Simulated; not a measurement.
# Bands of RhTe₂ along high-symmetry lines

A single layer of RhTe₂ with a hexagonal cell, 3.0 Å from its lowest to its highest nuclei; a = 3.796 Å in the plane. These bands were computed with PBE (a plane-wave cutoff of 420 eV and 8 × 8 × 1 k-points). Zero is the Fermi level.

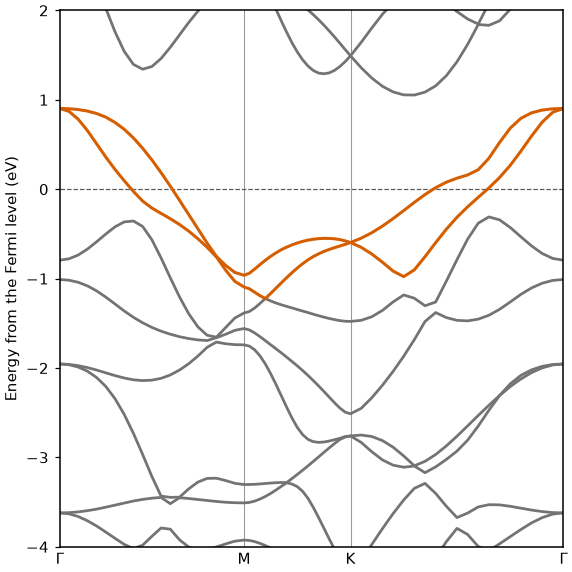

There is no gap: two bands pass through the Fermi level on the path. The lowest of them runs from −1.22 eV between M and K (about 20 % of the way from M) to 0.90 eV at Γ. Another, higher up, runs from −0.96 eV at M to 0.90 eV at Γ. Spin–orbit coupling is left out.

The run (SCF and bands, PBE, Te2Rh, 3 atoms, k-mesh 8×8×1, cutoff 420 eV) took 2.6 s on 4 threads of Intel Xeon Platinum 8488C (Sapphire Rapids), shared host.
